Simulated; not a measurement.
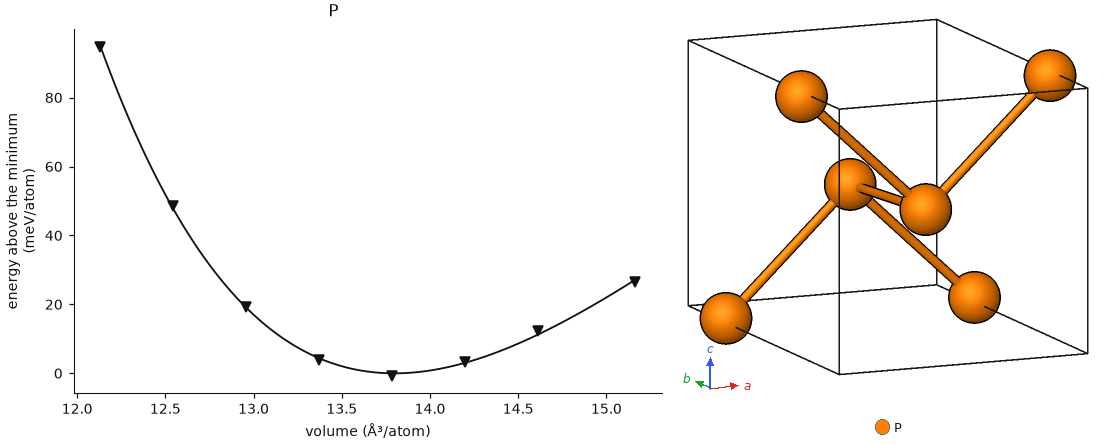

The plot gives the computed energy above the minimum against volume for P, space group Imma (No. 74). The conventional cell is drawn beside the plot.

Starting cell:
```yaml
crystal:
  lattice:
    - [-1.69563, 2.39657, 1.69617]
    - [1.69563, -2.39657, 1.69617]
    - [1.69563, 2.39657, -1.69617]
  atoms:
    - { symbol: P, position: [0.76739, 0.01739, 0.75000] }
    - { symbol: P, position: [0.23261, 0.98261, 0.25000] }
```

Method: third-order Birch-Murnaghan fit to density functional energies at scaled volumes of the given relaxed cell, shape and atoms relaxed at each volume; energies count from the fitted minimum; plane waves with PAW datasets, Γ-centred k mesh. Level: PBEsol with D3(BJ), no spin polarisation.

```json
{"setting": "wave cutoff", "value": "420 eV"}
{"setting": "k mesh", "value": "18×18×18"}
{"setting": "occupations", "value": "Gaussian"}
{"setting": "smearing width", "value": "0.1 eV"}
```

From this curve and the settings, what does the calculation give for the pressure at the same points?

The pressure falls from 21.36 GPa at volume 12.131 Å³/atom to −4.71 GPa at 15.164 Å³/atom, and changes sign near 13.79 Å³/atom.

```json
{"volume (Å³/atom)": "12.131", "pressure (GPa)": "21.36"}
{"volume (Å³/atom)": "12.545", "pressure (GPa)": "14.45"}
{"volume (Å³/atom)": "12.958", "pressure (GPa)": "8.37"}
{"volume (Å³/atom)": "13.372", "pressure (GPa)": "3.76"}
{"volume (Å³/atom)": "13.786", "pressure (GPa)": "0.00"}
{"volume (Å³/atom)": "14.199", "pressure (GPa)": "-2.89"}
{"volume (Å³/atom)": "14.613", "pressure (GPa)": "-3.90"}
{"volume (Å³/atom)": "15.164", "pressure (GPa)": "-4.71"}
```

Keep in mind: poor fit; pressure derivative unusual.

Wall times with 2 atoms in the input, where recorded: PBEsol+D3(BJ) cell relaxation, 63 s; PBEsol+D3(BJ) fixed-volume relaxation (7 runs), 21 to 82 s each. They ran on one thread of AMD EPYC 7R43 (Zen 3). Launch command: `dft run input.yaml --threads 1 --pin off --max-ram 2560MiB --backend cpu --events-out ev --progress --plain --runs-dir out`. This isn't a like-for-like benchmark. The hosts were shared, so the times are rough. The program was a development build.
